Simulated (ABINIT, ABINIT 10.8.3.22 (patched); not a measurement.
# Converging GW for NbAgO3 (Pm-3m) in ABINIT

Aim: raise bands and screening cutoff together for NbAgO3 (Pm-3m) and follow gap and time.

Program: ABINIT 10.8.3.22 (patched build). Level of theory: LDA and many-body steps on it, plane waves. Results are calculated unless marked as measured.

### 1. The structure

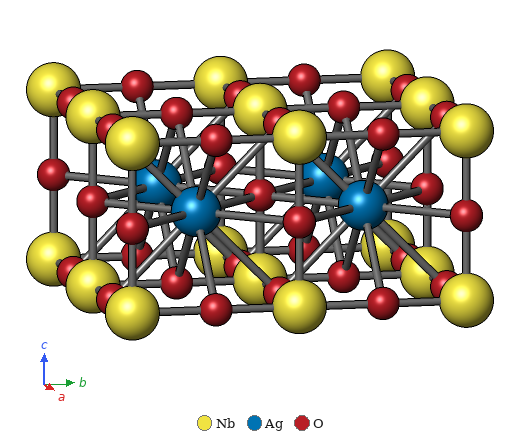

The starting structure, seen slightly off an axis (niobium yellow, silver blue, oxygen red). 2×2×1 cells are drawn. Some periodic images of atoms are drawn too.

The cell and positions are those that the Materials Project relaxed with its own functionals (PBE, PBE+U or r2SCAN), kept fixed.

### 2. Empty states on the mesh, 2×2×2 mesh, 142 bands

This step: ABINIT 10.8.3.22 (patched build); DFT, LDA, plane waves, norm-conserving pseudopotentials.

The sums over transitions need many empty states on a uniform mesh; this step solves for them.

Contents of run.abi:

```
acell 3*1.0 Angstrom
rprim 
  4.023986000000 0.000000000000 0.000000000000
  0.000000000000 4.023986000000 0.000000000000
  0.000000000000 0.000000000000 4.023986000000
ntypat 3
znucl 41 47 8
natom 5
typat 1 2 3 3 3
xred 
  0.000000000000 0.000000000000 0.000000000000
  0.500000000000 0.500000000000 0.500000000000
  0.500000000000 0.000000000000 0.000000000000
  0.000000000000 0.500000000000 0.000000000000
  0.000000000000 0.000000000000 0.500000000000
pp_dirpath "pseudos"
pseudos "Nb.upf, Ag.upf, O.upf"
ecut 39
ngkpt 2 2 2
nshiftk 1
shiftk 0 0 0
kptopt 1
chksymbreak 0
iscf -2
irdden 1
istwfk *1
nband 142
nbdbuf 12
tolwfr 1e-09
nstep 60
prtvol 0
indata_prefix "in"
outdata_prefix "out"
tmpdata_prefix "tmp"
```

Started as:

```sh
$ abinit run.abi > log
```

Numbers of over 12 decimals in the logs are rounded to 6 here.

What it wrote:

```text
.Version 10.8.3.22 of ABINIT. v10.8.2 released Aug 2026.

 Symmetries : space group Pm -3 m (#221); Bravais cP (primitive cubic)
[... echo of the input left out ...]
== DATASET  1 ==================================================================
-   mpi_nproc: 1, omp_nthreads: -1 (-1 if OMP is not activated)

--- !DatasetInfo
iteration_state: {dtset: 1, }
dimensions: {natom: 5, nkpt: 4, mband: 142, nsppol: 1, nspinor: 1, nspden: 1, mpw: 5137, }
cutoff_energies: {ecut:  39.0, pawecutdg:  -1.0, }
[...]
2.77790    2.81049    2.81049    2.82939    2.82939    2.82939    2.87855    2.87855
   2.87855    2.89746    2.89746    2.89746    2.97889    2.97889    2.97889    2.99970
   3.00274    3.00276    3.05434    3.05434    3.05882    3.06138
 prteigrs : prtvol=0 or 1, do not print more k-points.

== END DATASET(S) ==============================================================
================================================================================

 -outvars: echo values of variables after computation  --------
            nband         142
             nkpt           4
          spgroup         221
 [... the other variables as echoed above ...]

 Calculation completed.
```

Wall time 97 s (1 MPI rank of Arm Neoverse V1, shared host); peak memory 0.11 GiB.

Numbers from this step:

| Item | Value |
| --- | --- |
| gap | 1.309 eV |
| k of the valence top | 0.5, 0.5, 0 |
| k of the conduction bottom | 0.5, 0, 0 |
| least direct gap | 1.513 eV |
| k points computed | 4 |
| lowest point of the top converged band, above the valence top | 70.6544 eV |

On this mesh the gap is 1.309 eV.

The density comes from a self-consistent run that is not shown.

### 3. Screening, 2×2×2 mesh, 38 bands, screening to 62.6 eV

The RPA dielectric matrix is built and inverted for each q.

This step: RPA screening on LDA, plane waves, norm-conserving pseudopotentials.

run.abi: that of step 2 with these lines changed.

```diff
@@ -23,10 +23,11 @@
 chksymbreak 0
-iscf -2
-irdden 1
 istwfk *1
-nband 142
-nbdbuf 12
-tolwfr 1e-09
-nstep 60
-prtvol 0
+occopt 1
+irdwfk 1
+optdriver 3
+nband 38
+ecuteps 2.3
+inclvkb 2
+awtr 1
+symchi 1
 indata_prefix "in"
```

Started as:

```sh
$ abinit run.abi > log
```

What it wrote:

```text
.Version 10.8.3.22 of ABINIT. v10.8.2 released Aug 2026.

 Symmetries : space group Pm -3 m (#221); Bravais cP (primitive cubic)
[... echo of the input left out ...]
== DATASET  1 ==================================================================
-   mpi_nproc: 1, omp_nthreads: -1 (-1 if OMP is not activated)

--- !DatasetInfo
iteration_state: {dtset: 1, }
dimensions: {natom: 5, nkpt: 4, mband: 38, nsppol: 1, nspinor: 1, nspden: 1, mpw: 5137, }
cutoff_energies: {ecut:  39.0, pawecutdg:  -1.0, }
electrons: {nelect:   5.00000000E+01, charge:   0.00000000E+00, occopt:   1.00000000E+00, tsmear:   1.00000000E-02, }

 SCREENING: Calculation of the susceptibility and dielectric matrices

 Based on a program developped by R.W. Godby, V. Olevano, G. Onida, and L. Reining.
 Incorporated in ABINIT by V. Olevano, G.-M. Rignanese, and M. Torrent.
.Using double precision arithmetic ; gwpc =  8

[... cell and pseudopotentials left out ...]
--------------------------------------------------------------------------------

 ==== K-mesh for the wavefunctions ====
 Number of points in the irreducible wedge :     4
[... list of points left out ...]
 Together with 48 symmetry operations and time-reversal symmetry
 yields     8 points in the full Brillouin Zone.

 ==== Q-mesh for the screening function ====
 Number of points in the irreducible wedge :     4
[... list of points left out ...]
 Together with 48 symmetry operations and time-reversal symmetry
 yields     8 points in the full Brillouin Zone.

 setmesh: FFT mesh size selected  =    27x   27x   27
          total number of points  =        19683

 vcoul_init : cutoff-mode = AUXILIARY_FUNCTION
 q-points for optical limit:   1
     1)      0.000010    0.000020    0.000030

- screening: taking advantage of time-reversal symmetry
- Maximum band index for partially occupied states nbvw = 25
- Remaining bands to be divided among processors   nbcw = 13
- Number of bands treated by each node ~13

 Number of electrons calculated from density =   50.0000; Expected =   50.0000
 average of density, n =  0.113711
 r_s =    1.2805
 omega_plasma =   32.5280 [eV]

 calculating chi0 at frequencies [eV] :
  1    0.000000E+00    0.000000E+00
  2    0.000000E+00    3.252802E+01

--------------------------------------------------------------------------------
  q-point number  1        q = ( 0.000000, 0.000000, 0.000000) [r.l.u.]
--------------------------------------------------------------------------------
[... chi0 elements left out ...]
 For q-point:  0.000010 0.000020 0.000030
  dielectric constant =  18.1240
  dielectric constant without local fields =  18.8702

  Average fulfillment of the sum rule on Im[epsilon] for q-point    1 :     14.35  [%]
[... wings left out ...]
  q-point number  2        q = ( 0.500000, 0.000000, 0.000000) [r.l.u.]
--------------------------------------------------------------------------------
[... chi0 elements left out ...]
  Average fulfillment of the sum rule on Im[epsilon] for q-point    2 :     22.66  [%]

 [... 2 further q-points ...]
```

The job ended after 8.8 s (1 MPI rank; peak memory 0.22 GiB).

This step gave:

* ε∞ with local fields, on this mesh, along the program's q direction: 18.12
* the same without local fields: 18.87
* plasma frequency: 32.53 eV
* plane waves in the screening matrix: 81

Local fields lower ε∞ by 4 %. On a Γ-centred mesh this coarse the value itself is usually too large, while a short band sum pulls it down.

### 4. 38 bands, 62.6 eV

The self-energy is evaluated for the states that the input lists, and the levels follow from it, in one-shot runs by the linearised quasiparticle equation.

This step: G0W0 on LDA, plane waves, norm-conserving pseudopotentials.

run.abi: that of step 3 with these lines changed.

```diff
@@ -26,8 +26,19 @@
 irdwfk 1
-optdriver 3
+optdriver 4
 nband 38
+gwcalctyp 0
+ecutsigx 39
+symsigma 1
+nkptgw 3
+kptgw 
+  0.5000000000 0.5000000000 0.0000000000
+  0.5000000000 0.0000000000 0.0000000000
+  0.0000000000 0.0000000000 0.0000000000
+bdgw 
+  23 27
+  24 28
+  23 28
 ecuteps 2.3
-inclvkb 2
-awtr 1
-symchi 1
+irdscr 1
+ppmodel 1
 indata_prefix "in"
```

Started as:

```sh
$ abinit run.abi > log
```

What it wrote:

```text
.Version 10.8.3.22 of ABINIT. v10.8.2 released Aug 2026.

 Symmetries : space group Pm -3 m (#221); Bravais cP (primitive cubic)
[... echo of the input left out ...]
== DATASET  1 ==================================================================
-   mpi_nproc: 1, omp_nthreads: -1 (-1 if OMP is not activated)

--- !DatasetInfo
iteration_state: {dtset: 1, }
dimensions: {natom: 5, nkpt: 4, mband: 38, nsppol: 1, nspinor: 1, nspden: 1, mpw: 5137, }
cutoff_energies: {ecut:  39.0, pawecutdg:  -1.0, }
electrons: {nelect:   5.00000000E+01, charge:   0.00000000E+00, occopt:   1.00000000E+00, tsmear:   1.00000000E-02, }

 SIGMA: Calculation of the GW corrections

 Based on a program developped by R.W. Godby, V. Olevano, G. Onida, and L. Reining.
 Incorporated in ABINIT by V. Olevano, G.-M. Rignanese, and M. Torrent.
.Using double precision arithmetic ; gwpc =  8

[... cell and pseudopotentials left out ...]
--------------------------------------------------------------------------------

 ==== K-mesh for the wavefunctions ====
 Number of points in the irreducible wedge :     4
[... list of points left out ...]
 Together with 48 symmetry operations and time-reversal symmetry
 yields     8 points in the full Brillouin Zone.

 ==== Q-mesh for screening function ====
 Number of points in the irreducible wedge :     4
[... list of points left out ...]
 Together with 48 symmetry operations and time-reversal symmetry
 yields     8 points in the full Brillouin Zone.

 vcoul_init : cutoff-mode = AUXILIARY_FUNCTION
 q-points for optical limit:   1
     1)      0.000010    0.000020    0.000030
 setmesh: FFT mesh size selected  =    45x   45x   45
          total number of points  =        91125

 Number of electrons calculated from density =   50.0000; Expected =   50.0000
 average of density, n =  0.113711
 r_s =    1.2805
 omega_plasma =   32.5280 [eV]

 === KS Band Gaps ===
  >>>> For spin  1
   Minimum direct gap =   1.5134 [eV], located at k-point      :   0.5000  0.0000  0.0000
   Fundamental gap    =   1.3087 [eV], Top of valence bands at :   0.5000  0.5000  0.0000
                                       Bottom of conduction at :   0.5000  0.0000  0.0000
 SIGMA fundamental parameters:
 PLASMON POLE MODEL  1
 number of plane-waves for SigmaX                 5137
 number of plane-waves for SigmaC and W             81
 number of plane-waves for wavefunctions          5137
 number of bands                                    38
 number of independent spin polarizations            1
 number of spinorial components                      1
 number of k-points in IBZ                           4
 number of q-points in IBZ                           4
 number of symmetry operations                      48
 number of k-points in BZ                            8
 number of q-points in BZ                            8
 number of frequencies for dSigma/dE                 9
 frequency step for dSigma/dE [eV]                0.25
 number of omega for Sigma on real axis              0
 max omega for Sigma on real axis  [eV]           0.00
 zcut for avoiding poles [eV]                     0.10

 EPSILON^-1 parameters (SCR file):
 dimension of the eps^-1 matrix on file             81
 dimension of the eps^-1 matrix used                81
 number of plane-waves for wavefunctions          5137
 number of bands                                    38
 number of q-points in IBZ                           4
 number of frequencies                               2
 number of real frequencies                          1
 number of imag frequencies                          1

 matrix elements of self-energy operator (all in [eV])

 Perturbative Calculation

--- !SelfEnergy_ee
iteration_state: {dtset: 1, }
kpoint     : [   0.500,    0.500,    0.000, ]
spin       : 1
KS_gap     :    3.797
QP_gap     :    5.425
Delta_QP_KS:    1.628
data: !SigmaeeData |
     Band     E0 <VxcDFT>   SigX SigC(E0)      Z dSigC/dE  Sig(E)    E-E0       E
       23   5.202 -23.628 -29.334   5.329   0.761  -0.314 -23.915  -0.287   4.915
       24   5.202 -23.628 -29.334   5.329   0.761  -0.314 -23.915  -0.287   4.915
       25   5.828 -21.234 -26.089   5.429   0.743  -0.346 -20.807   0.427   6.254
       26   9.625 -18.661 -12.514  -3.455   0.763  -0.310 -16.606   2.055  11.680
       27   9.625 -18.661 -12.514  -3.455   0.763  -0.310 -16.606   2.055  11.680

--- !SelfEnergy_ee
iteration_state: {dtset: 1, }
kpoint     : [   0.500,    0.000,    0.000, ]
spin       : 1
KS_gap     :    1.513
QP_gap     :    3.582
Delta_QP_KS:    2.069
data: !SigmaeeData |
     Band     E0 <VxcDFT>   SigX SigC(E0)      Z dSigC/dE  Sig(E)    E-E0       E
       24   5.623 -22.855 -28.360   5.488   0.753  -0.328 -22.868  -0.013   5.610
[...]
--- !SelfEnergy_ee
iteration_state: {dtset: 1, }
kpoint     : [   0.000,    0.000,    0.000, ]
spin       : 1
KS_gap     :    2.559
QP_gap     :    4.008
Delta_QP_KS:    1.449
data: !SigmaeeData |
     Band     E0 <VxcDFT>   SigX SigC(E0)      Z dSigC/dE  Sig(E)    E-E0       E
[...]
26   7.287 -16.852 -10.956  -3.465   0.795  -0.258 -14.920   1.932   9.220
       27   7.287 -16.852 -10.956  -3.465   0.795  -0.258 -14.920   1.932   9.220
       28   7.287 -16.852 -10.956  -3.465   0.795  -0.258 -14.920   1.932   9.220

== END DATASET(S) ==============================================================
================================================================================

 -outvars: echo values of variables after computation  --------
           etotal      0.0000000000E+00
            nband          38
             nkpt           4
          spgroup         221
 [... the other variables as echoed above ...]

 Calculation completed.
```

Elapsed: 7.4 s, on 1 MPI rank; peak memory 0.27 GiB.

This step gave:

```
G0W0 gap on the points computed              : 2.938 eV
starting gap on the mesh                     : 1.309 eV
k of the valence top                         : 0.5, 0.5, 0
k of the conduction bottom                   : 0.5, 0, 0
Z at the valence top                         : 0.743
Z at the conduction bottom                   : 0.797
least direct G0W0 gap on the computed points : 3.582 eV
```

The gap on the mesh goes from 1.31 eV to 2.94 eV, a correction of +1.63 eV.

### 5. Screening, 2×2×2 mesh, 68 bands, screening to 114.3 eV

This step: RPA screening on LDA, plane waves, norm-conserving pseudopotentials.

run.abi: that of step 4 with these lines changed.

```diff
@@ -26,19 +26,8 @@
 irdwfk 1
-optdriver 4
-nband 38
-gwcalctyp 0
-ecutsigx 39
-symsigma 1
-nkptgw 3
-kptgw 
-  0.5000000000 0.5000000000 0.0000000000
-  0.5000000000 0.0000000000 0.0000000000
-  0.0000000000 0.0000000000 0.0000000000
-bdgw 
-  23 27
-  24 28
-  23 28
-ecuteps 2.3
-irdscr 1
-ppmodel 1
+optdriver 3
+nband 68
+ecuteps 4.2
+inclvkb 2
+awtr 1
+symchi 1
 indata_prefix "in"
```

Started as:

```sh
$ abinit run.abi > log
```

What it wrote:

```text
.Version 10.8.3.22 of ABINIT. v10.8.2 released Aug 2026.

 Symmetries : space group Pm -3 m (#221); Bravais cP (primitive cubic)
[... echo of the input left out ...]
== DATASET  1 ==================================================================
-   mpi_nproc: 1, omp_nthreads: -1 (-1 if OMP is not activated)

--- !DatasetInfo
iteration_state: {dtset: 1, }
dimensions: {natom: 5, nkpt: 4, mband: 68, nsppol: 1, nspinor: 1, nspden: 1, mpw: 5137, }
cutoff_energies: {ecut:  39.0, pawecutdg:  -1.0, }
electrons: {nelect:   5.00000000E+01, charge:   0.00000000E+00, occopt:   1.00000000E+00, tsmear:   1.00000000E-02, }

 SCREENING: Calculation of the susceptibility and dielectric matrices

 Based on a program developped by R.W. Godby, V. Olevano, G. Onida, and L. Reining.
 Incorporated in ABINIT by V. Olevano, G.-M. Rignanese, and M. Torrent.
.Using double precision arithmetic ; gwpc =  8

[... cell and pseudopotentials left out ...]
--------------------------------------------------------------------------------

 ==== K-mesh for the wavefunctions ====
 Number of points in the irreducible wedge :     4
[... list of points left out ...]
 Together with 48 symmetry operations and time-reversal symmetry
 yields     8 points in the full Brillouin Zone.

 ==== Q-mesh for the screening function ====
 Number of points in the irreducible wedge :     4
[... list of points left out ...]
 Together with 48 symmetry operations and time-reversal symmetry
 yields     8 points in the full Brillouin Zone.

 setmesh: FFT mesh size selected  =    30x   30x   30
          total number of points  =        27000

 vcoul_init : cutoff-mode = AUXILIARY_FUNCTION
 q-points for optical limit:   1
     1)      0.000010    0.000020    0.000030

- screening: taking advantage of time-reversal symmetry
- Maximum band index for partially occupied states nbvw = 25
- Remaining bands to be divided among processors   nbcw = 43
- Number of bands treated by each node ~43

 Number of electrons calculated from density =   50.0000; Expected =   50.0000
 average of density, n =  0.113711
 r_s =    1.2805
 omega_plasma =   32.5280 [eV]

 calculating chi0 at frequencies [eV] :
  1    0.000000E+00    0.000000E+00
  2    0.000000E+00    3.252802E+01

--------------------------------------------------------------------------------
  q-point number  1        q = ( 0.000000, 0.000000, 0.000000) [r.l.u.]
--------------------------------------------------------------------------------
[... chi0 elements left out ...]
 For q-point:  0.000010 0.000020 0.000030
  dielectric constant =  18.3047
  dielectric constant without local fields =  19.2326

  Average fulfillment of the sum rule on Im[epsilon] for q-point    1 :     35.82  [%]
[... wings left out ...]
  q-point number  2        q = ( 0.500000, 0.000000, 0.000000) [r.l.u.]
--------------------------------------------------------------------------------
[... chi0 elements left out ...]
  Average fulfillment of the sum rule on Im[epsilon] for q-point    2 :     45.81  [%]

 [... 2 further q-points ...]
```

Wall time 24 s (1 MPI rank); peak memory 0.23 GiB.

Numbers from this step:

| Item | Value |
| --- | --- |
| ε∞ with local fields, on this mesh, along the program's q direction | 18.30 |
| the same without local fields | 19.23 |
| plasma frequency | 32.53 eV |
| plane waves in the screening matrix | 179 |

(Continued in part 2 of 2.)

[Paths, hosts, dates, memory and timing lines, banners, echoed tables and standing remarks are left out of the program output.]

[Logs are printed without paths, hosts, clocks, repeated set-up lines and the standing remarks that a program may print on its own settings, such as how far it seeks lower states.]

[Runs of the session that timed out or met a known fault of the program may be left out.]

[Hosts, paths, dates, database ids (printed as entryN), source tags and the programs' standing remarks are cut or masked in the printed files.]

[G0W0 gaps are taken among the corrected bands and points alone; a level outside them can change the order at an edge.]

[Where the unnamed code stands beside ABINIT at settings called matched, ABINIT's density can come from a denser mesh and the files from another edition; pairs whose starting gaps differed by over 0.03 eV were left out, so agreement reads better than it is.]
